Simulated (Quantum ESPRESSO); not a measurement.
# Bands by layer and vacuum level of monolayer Sc2CCl2, part 2 of 8

Wanted: the bands by layer, the work function or ionisation potential, and valence spectra of monolayer Sc2CCl2.

Quantum ESPRESSO 7.5; DFT, PBEsol, plane waves, ultrasoft GBRV pseudopotentials, scalar-relativistic.

So far, gap on the k-mesh (eV): step 2 (the crystal that the slab is cut from) 0.821.

### Step 3. Relaxation

System of this step: Sc2CCl2. The cell holds 5 atoms: 2 Cl, 2 Sc and 1 C. Cell: a = 3.444 Å, b = 3.444 Å, c = 20.791 Å, α = 90.0°, β = 90.0°, γ = 120.0°. It derives from Sc2CCl2. How the cell was made: sheets cut from a layered crystal; 1 sheet. Regions: L1, 1 atom (1 Cl); L2, 1 atom (1 Sc); L3, 1 atom (1 C); in, 1 atom (1 Sc); rest, 1 atom (1 Cl). Vacuum lies along c.

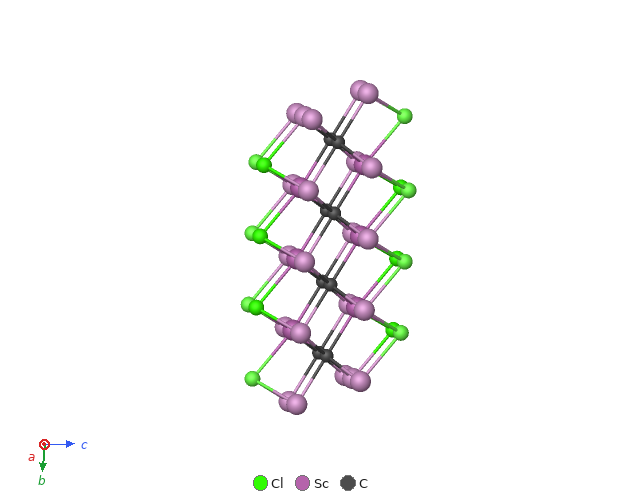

The cell of this step (chlorine green, scandium purple, carbon dark grey). 1×3×1 cells are drawn. Some periodic images of atoms are drawn too.

The cut or typed positions aren't at rest, and spectra shift with geometry, so the relaxation comes first. A dispersion term is on.

relax.in

```
&control
  calculation = 'vc-relax'
  prefix = 'pes'
  outdir = './tmp'
  pseudo_dir = './pp'
  tprnfor = .true.
  nstep = 45
  forc_conv_thr = 0.00117
/
&system
  ibrav = 0
  nat = 5
  ntyp = 3
  ecutwfc = 40.0
  ecutrho = 200.0
  occupations = 'smearing'
  nbnd = 28
  smearing = 'fd'
  degauss = 0.00147
  vdw_corr = 'dft-d3'
  dftd3_version = 4
/
&electrons
  conv_thr = 3e-08
  mixing_beta = 0.3
  electron_maxstep = 120
  mixing_mode = 'local-TF'
/
&ions
/
&cell
  cell_dofree = '2Dxy'
/
ATOMIC_SPECIES
Cl 35.4500 cl_pbesol_v1.4.uspp.F.UPF
Sc 44.9559 sc_pbesol_v1.uspp.F.UPF
C 12.0110 c_pbesol_v1.2.uspp.F.UPF
CELL_PARAMETERS angstrom
 3.443929292 0.000000000 0.000000000
 -1.721964646 2.982530256 0.000000000
 0.000000000 0.000000000 20.791038569
ATOMIC_POSITIONS crystal
Cl 0.333333333 0.666666667 0.639267660
Sc 0.666666667 0.333333333 0.559165816
C 0.000000000 0.000000000 0.500000000
Sc 0.333333333 0.666666667 0.440834184
Cl 0.666666667 0.333333333 0.360732340
K_POINTS automatic
6 6 1 0 0 0
```

On the command line:

```bash
> OMP_NUM_THREADS=1 mpirun -n 4 pw.x -nk 4 -in relax.in > relax.out
```

Output:

```text
[banner, memory and clock lines left out]
Program PWSCF v.7.5 starts

          URL

     Message from routine setup:
     using ibrav=0 with symmetry is DISCOURAGED, use correct ibrav instead

     G-vector sticks info

     bravais-lattice index     =            0
     lattice parameter (alat)  =       6.5081  a.u.
     unit-cell volume          =    1441.1589 (a.u.)^3
     number of atoms/cell      =            5
     number of atomic types    =            3
     number of electrons       =        40.00
     number of Kohn-Sham states=           28
     kinetic-energy cutoff     =      40.0000  Ry
     charge density cutoff     =     200.0000  Ry
     scf convergence threshold =      3.0E-08
     mixing beta               =       0.3000
     number of iterations used =            8  local-TF  mixing
     energy convergence thresh.=      1.0E-04
     force convergence thresh. =      1.2E-03
     press convergence thresh. =      5.0E-01
     Exchange-correlation= SLA  PW   PSX  PSC
                           (   1   4  10   8   0   0   0)
     nstep                     =           45

     celldm(1)=   6.508083  celldm(2)=   0.000000  celldm(3)=   0.000000
     celldm(4)=   0.000000  celldm(5)=   0.000000  celldm(6)=   0.000000

     crystal axes: (cart. coord. in units of alat)
               a(1) = (   1.000000   0.000000   0.000000 )
               a(2) = (  -0.500000   0.866025   0.000000 )
               a(3) = (   0.000000   0.000000   6.037011 )

     reciprocal axes: (cart. coord. in units 2 pi/alat)
               b(1) = (  1.000000  0.577350 -0.000000 )
               b(2) = (  0.000000  1.154701  0.000000 )
               b(3) = (  0.000000 -0.000000  0.165645 )

     PseudoPot. # 1 for Cl read from file:
     ./pp/cl_pbesol_v1.4.uspp.F.UPF
     Pseudo is Ultrasoft + core correction, Zval =  7.0
     Generated by new atomic code, or converted to UPF format
     Using radial grid of  909 points,  6 beta functions with:
                l(1) =   0
                l(2) =   0
                l(3) =   1
                l(4) =   1
                l(5) =   2
                l(6) =   2
     Q(r) pseudized with  8 coefficients,  rinner =    1.300   1.300   1.300
                                                       1.300   1.300

     PseudoPot. # 2 for Sc read from file:
     ./pp/sc_pbesol_v1.uspp.F.UPF
     Pseudo is Ultrasoft + core correction, Zval = 11.0
     Generated by new atomic code, or converted to UPF format
     Using radial grid of  849 points,  6 beta functions with:
                l(1) =   0
                l(2) =   0
                l(3) =   1
                l(4) =   1
                l(5) =   2
                l(6) =   2
     Q(r) pseudized with  6 coefficients,  rinner =    1.200   1.200   1.200
                                                       1.200   1.200

     PseudoPot. # 3 for C  read from file:
     ./pp/c_pbesol_v1.2.uspp.F.UPF
     Pseudo is Ultrasoft + core correction, Zval =  4.0
     Generated by new atomic code, or converted to UPF format
     Using radial grid of  721 points,  4 beta functions with:
                l(1) =   0
                l(2) =   0
                l(3) =   1
                l(4) =   1
     Q(r) pseudized with  8 coefficients,  rinner =    1.100   1.100   1.100

     atomic species   valence    mass     pseudopotential
     Cl                7.00    35.45000     Cl( 1.00)
     Sc               11.00    44.95590     Sc( 1.00)
     C                 4.00    12.01100     C ( 1.00)

     12 Sym. Ops., with inversion, found

   Cartesian axes

     site n.     atom                  positions (alat units)
         1        Cl     tau(   1) = (  -0.0000000   0.5773503   3.8592658  )
         2        Sc     tau(   2) = (   0.5000000   0.2886751   3.3756901  )
         3        C      tau(   3) = (   0.0000000   0.0000000   3.0185054  )
         4        Sc     tau(   4) = (  -0.0000000   0.5773503   2.6613208  )
         5        Cl     tau(   5) = (   0.5000000   0.2886751   2.1777451  )

     DFT-D3 Dispersion Correction (3-body terms):
       Reference C6 values for interpolation:

         atom   Coordination number   C6
         C          0.000            98.23
         C          0.987            86.49
         C          1.998            58.72
         C          2.999            51.56
         C          3.984            36.41
         Cl         0.000           184.69
         Cl         0.997           180.80
         Sc         0.000          3044.94
         Sc         1.863           649.01
         Sc         2.900           627.97

       Values used:

         atom   Coordination number  R0_AB[au]  C6      C8
         Cl         3.090            2.933    180.80   7543.49
         Sc        12.221            3.676    627.97  82273.04
         C          5.781            2.750     36.41   1053.14
         Sc        12.221            3.676    627.97  82273.04
         Cl         3.090            2.933    180.80   7543.49

         Molecular C6 ( Ry / a.u.^6 ) =      6755.45

     number of k points=     7  Fermi-Dirac smearing, width (Ry)=  0.0015
                       cart. coord. in units 2pi/alat
        k(    1) = (   0.0000000   0.0000000   0.0000000), wk =   0.0555556
        k(    2) = (   0.0000000   0.1924501   0.0000000), wk =   0.3333333
        k(    3) = (   0.0000000   0.3849002   0.0000000), wk =   0.3333333
        k(    4) = (   0.0000000  -0.5773503   0.0000000), wk =   0.1666667
        k(    5) = (   0.1666667   0.2886751   0.0000000), wk =   0.3333333
        k(    6) = (   0.1666667   0.4811252   0.0000000), wk =   0.6666667
        k(    7) = (   0.3333333   0.5773503   0.0000000), wk =   0.1111111

     Dense  grid:    68967 G-vectors     FFT dimensions: (  30,  30, 180)

     Smooth grid:    49173 G-vectors     FFT dimensions: (  27,  27, 160)

     Check: negative core charge=   -0.000002

     Initial potential from superposition of free atoms

     starting charge      39.9954, renormalised to      40.0000

     negative rho (up, down):  3.117E-02 0.000E+00
     Starting wfcs are   38 randomized atomic wfcs

     per-process dynamical memory:    71.5 Mb

     Self-consistent Calculation

     iteration #  1     ecut=    40.00 Ry     beta= 0.30
     Davidson diagonalization with overlap
     ethr =  1.00E-02,  avg # of iterations =  2.0

     negative rho (up, down):  3.066E-02 0.000E+00

     total energy              =    -267.11191259 Ry
     estimated scf accuracy    <       1.32104347 Ry

     iteration #  2     ecut=    40.00 Ry     beta= 0.30
     Davidson diagonalization with overlap
[...]
C          0.987            86.49
         C          1.998            58.72
         C          2.999            51.56
         C          3.984            36.41
         Cl         0.000           184.69
         Cl         0.997           180.80
         Sc         0.000          3044.94
         Sc         1.863           649.01
         Sc         2.900           627.97

       Values used:

         atom   Coordination number  R0_AB[au]  C6      C8
         Cl         3.173            2.933    180.80   7543.49
         Sc        12.835            3.676    627.97  82273.04
         C          5.871            2.750     36.41   1053.14
         Sc        12.835            3.676    627.97  82273.04
         Cl         3.173            2.933    180.80   7543.49

         Molecular C6 ( Ry / a.u.^6 ) =      6755.45

     number of k points=     7  Fermi-Dirac smearing, width (Ry)=  0.0015
                       cart. coord. in units 2pi/alat
        k(    1) = (   0.0000000   0.0000000   0.0000000), wk =   0.0555556
        k(    2) = (  -0.0000000   0.1962095   0.0000000), wk =   0.3333333
        k(    3) = (  -0.0000000   0.3924191   0.0000000), wk =   0.3333333
        k(    4) = (   0.0000000  -0.5886286   0.0000000), wk =   0.1666667
        k(    5) = (   0.1699224   0.2943143   0.0000000), wk =   0.3333333
        k(    6) = (   0.1699224   0.4905238   0.0000000), wk =   0.6666667
        k(    7) = (   0.3398449   0.5886286   0.0000000), wk =   0.1111111

     Dense  grid:    66315 G-vectors     FFT dimensions: (  30,  30, 180)

     Smooth grid:    47217 G-vectors     FFT dimensions: (  25,  25, 160)

     Check: negative core charge=   -0.000002

     Initial potential from superposition of free atoms

     starting charge      39.9954, renormalised to      40.0000

[...]
Starting wfcs are   38 randomized atomic wfcs

     per-process dynamical memory:    71.0 Mb

     Self-consistent Calculation

[...]
total energy              =    -267.03281144 Ry
[...]
iteration # 14     ecut=    40.00 Ry     beta= 0.30
     Davidson diagonalization with overlap
     ethr =  2.05E-07,  avg # of iterations =  1.9

[...]
total energy              =    -267.03281447 Ry
     estimated scf accuracy    <       0.00001453 Ry

     iteration # 15     ecut=    40.00 Ry     beta= 0.30
     Davidson diagonalization with overlap
     ethr =  3.63E-08,  avg # of iterations =  3.7

[...]
total energy              =    -267.03281840 Ry
     estimated scf accuracy    <       0.00000052 Ry

     iteration # 16     ecut=    40.00 Ry     beta= 0.30
     Davidson diagonalization with overlap
     ethr =  1.30E-09,  avg # of iterations =  3.6

     negative rho (up, down):  3.086E-02 0.000E+00

     total energy              =    -267.03281856 Ry
     estimated scf accuracy    <       0.00000015 Ry

     iteration # 17     ecut=    40.00 Ry     beta= 0.30
     Davidson diagonalization with overlap
     ethr =  3.65E-10,  avg # of iterations =  2.9

     negative rho (up, down):  3.084E-02 0.000E+00

     total energy              =    -267.03281859 Ry
     estimated scf accuracy    <       0.00000002 Ry

     iteration # 18     ecut=    40.00 Ry     beta= 0.30
     Davidson diagonalization with overlap
     ethr =  4.28E-11,  avg # of iterations =  4.9

     negative rho (up, down):  3.083E-02 0.000E+00

     total energy              =    -267.03281859 Ry
     estimated scf accuracy    <       0.00000001 Ry

     iteration # 19     ecut=    40.00 Ry     beta= 0.30
     Davidson diagonalization with overlap
     ethr =  3.27E-11,  avg # of iterations =  3.6

     negative rho (up, down):  3.084E-02 0.000E+00

     total energy              =    -267.03281858 Ry
     estimated scf accuracy    <          3.0E-09 Ry

     iteration # 20     ecut=    40.00 Ry     beta= 0.30
     Davidson diagonalization with overlap
     ethr =  7.55E-12,  avg # of iterations =  3.9

     negative rho (up, down):  3.083E-02 0.000E+00

     total energy              =    -267.03281858 Ry
     estimated scf accuracy    <          6.1E-10 Ry

     iteration # 21     ecut=    40.00 Ry     beta= 0.30
     Davidson diagonalization with overlap
     ethr =  1.53E-12,  avg # of iterations =  2.0

     negative rho (up, down):  3.083E-02 0.000E+00

     End of self-consistent calculation

          k = 0.0000 0.0000 0.0000 (  5899 PWs)   bands (ev):

[...]
3.9084   3.9582   3.9582   4.0321

          k =-0.0000 0.1962 0.0000 (  5971 PWs)   bands (ev):

[...]
3.8907   4.0209   4.2682   4.9164

          k =-0.0000 0.3924 0.0000 (  5921 PWs)   bands (ev):

[...]
4.2695   4.3380   4.7702   5.8198

          k = 0.0000-0.5886 0.0000 (  5918 PWs)   bands (ev):

[...]
4.7410   4.7540   4.9864   5.4951

          k = 0.1699 0.2943 0.0000 (  5933 PWs)   bands (ev):

[...]
-15.3144 -15.3061  -8.3725  -4.2002  -4.1853  -4.0904  -3.8625  -2.9770
    -2.9382  -1.3453  -0.9664  -0.6815   1.9923   2.4058   3.7764   4.0783
     4.2411   4.4253   4.4348   5.6644

          k = 0.1699 0.4905 0.0000 (  5908 PWs)   bands (ev):

   -48.0454 -48.0269 -27.0210 -26.9790 -26.8646 -26.7988 -26.7458 -26.7150
   -15.0638 -15.0622  -7.9804  -4.9560  -4.8511  -3.8457  -3.7304  -3.4852
    -3.4405  -1.8056  -1.0138  -0.8298   1.7119   3.2827   4.0206   4.4002
     4.4502   4.8798   5.0969   5.8220

          k = 0.3398 0.5886 0.0000 (  5922 PWs)   bands (ev):

   -48.0323 -48.0323 -26.9638 -26.9638 -26.9609 -26.8197 -26.7439 -26.7439
   -14.9779 -14.9779  -7.8392  -4.5871  -4.5869  -4.3498  -4.3498  -3.6420
    -3.6420  -1.6531  -1.6531  -0.7149   2.9342   3.3004   3.3004   4.3362
     4.4588   4.4588   5.6448   5.9886

     the Fermi energy is     0.2827 ev

!    total energy              =    -267.03281858 Ry
     estimated scf accuracy    <          1.7E-10 Ry
     smearing contrib. (-TS)   =      -0.00000000 Ry
     internal energy E=F+TS    =    -267.03281858 Ry

     The total energy is F=E-TS. E is the sum of the following terms:
     one-electron contribution =   -1741.06790501 Ry
     hartree contribution      =     873.20131623 Ry
     xc contribution           =     -48.91470548 Ry
     ewald contribution        =     649.82441851 Ry
     DFT-D3 Dispersion         =      -0.07594282 Ry

     convergence has been achieved in  21 iterations

     negative rho (up, down):  3.083E-02 0.000E+00

     Forces acting on atoms (cartesian axes, Ry/au):

     atom    1 type  1   force =     0.00000000    0.00000000    0.00090334
     atom    2 type  2   force =    -0.00000000   -0.00000000    0.00024585
     atom    3 type  3   force =    -0.00000000    0.00000000    0.00000000
     atom    4 type  2   force =     0.00000000   -0.00000000   -0.00024585
     atom    5 type  1   force =    -0.00000000   -0.00000000   -0.00090334

     Total force =     0.001324     Total SCF correction =     0.000010

     Computing stress (Cartesian axis) and pressure

     negative rho (up, down):  3.083E-02 0.000E+00
          total   stress  (Ry/bohr**3)                   (kbar)     P=       -0.03
  -0.00000224   0.00000000  -0.00000000           -0.33        0.00       -0.00
  -0.00000000  -0.00000224  -0.00000000           -0.00       -0.33       -0.00
   0.00000000   0.00000000   0.00000377            0.00        0.00        0.55

     XML data file, charge density, pseudopotentials, collected wavefunctions

                                        0.00s GPU  (     955 calls)

Note: The following floating-point exceptions are signalling: IEEE_UNDERFLOW_FLAG IEEE_DENORMAL
Note: The following floating-point exceptions are signalling: IEEE_UNDERFLOW_FLAG IEEE_DENORMAL
Note: The following floating-point exceptions are signalling: IEEE_UNDERFLOW_FLAG IEEE_DENORMAL
Note: The following floating-point exceptions are signalling: IEEE_UNDERFLOW_FLAG IEEE_DENORMAL
```

Elapsed: 3.2 min, on 4 MPI ranks of Intel Xeon Platinum 8259CL at 2.50GHz (Skylake/Cascade Lake), shared host.

Relaxation path:

```csv
step,energy less that of the first step (eV),largest force (eV/Å),volume (Å³)
1,0.0000,0.2803,213.56
2,-0.0224,0.2204,212.00
3,-0.0417,0.1559,210.29
4,-0.0601,0.0594,207.74
5,-0.0654,0.0297,205.39
6,-0.0654,0.0234,205.45
7,-0.0630,0.0232,205.45
```

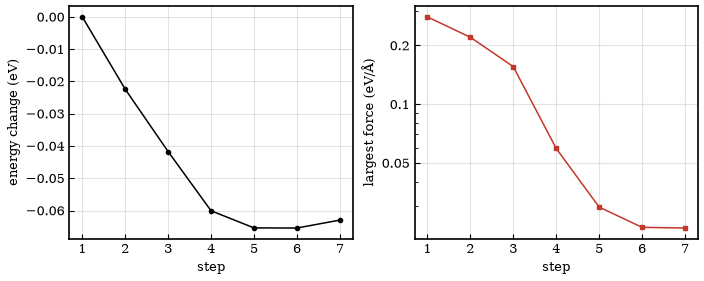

Energy and largest force along the relaxation.

```csv
cell as run,before,after,change
a (Å),3.444,3.378,-1.9 %
b (Å),3.444,3.378,-1.9 %
```

The atoms that moved most (Å, along periodic axes as changes of fractional coordinates times the final cell, across vacuum about the mean position):

```csv
atom,dx,dy,dz,length
Cl1,0.000,0.000,-0.027,0.027
Cl5,0.000,0.000,0.027,0.027
Sc2,0.000,0.000,-0.012,0.012
Sc4,0.000,0.000,0.012,0.012
```

Final coordinates:

```xyz
5
Lattice="3.3779 0.0000 0.0000 -1.6890 2.9254 0.0000 0.0000 0.0000 20.7910" Properties=species:S:1:pos:R:3
Cl    0.0000    1.9503   13.2639
Sc    1.6890    0.9751   11.6134
C     0.0000    0.0000   10.3955
Sc    0.0000    1.9503    9.1776
Cl    1.6890    0.9751    7.5272
```

A gap read on the k-mesh alone can miss the band edges.

Numbers from this step:

```yaml
free_energy: -3633.1666 eV
fermi_energy: 0.2827 eV
pressure: -0.003 GPa
gap_on_the_k_mesh: 0.7511 eV
```

The relaxation ends with a largest force of 0.023 eV/Å.

(Continued in part 3 of 8.)

[Logs are printed without paths, hosts, clocks, repeated set-up lines and the standing remarks that a program may print on its own settings, such as how far it seeks lower states.]

[Hosts, paths, dates, database ids (printed as entryN), source tags and the programs' standing remarks are cut or masked in the printed files.]

[Maps of the electrostatic potential energy from the unnamed code leave out the sawtooth potential of an applied field or a dipole correction, so their vacuum need not be flat; work functions include it.]
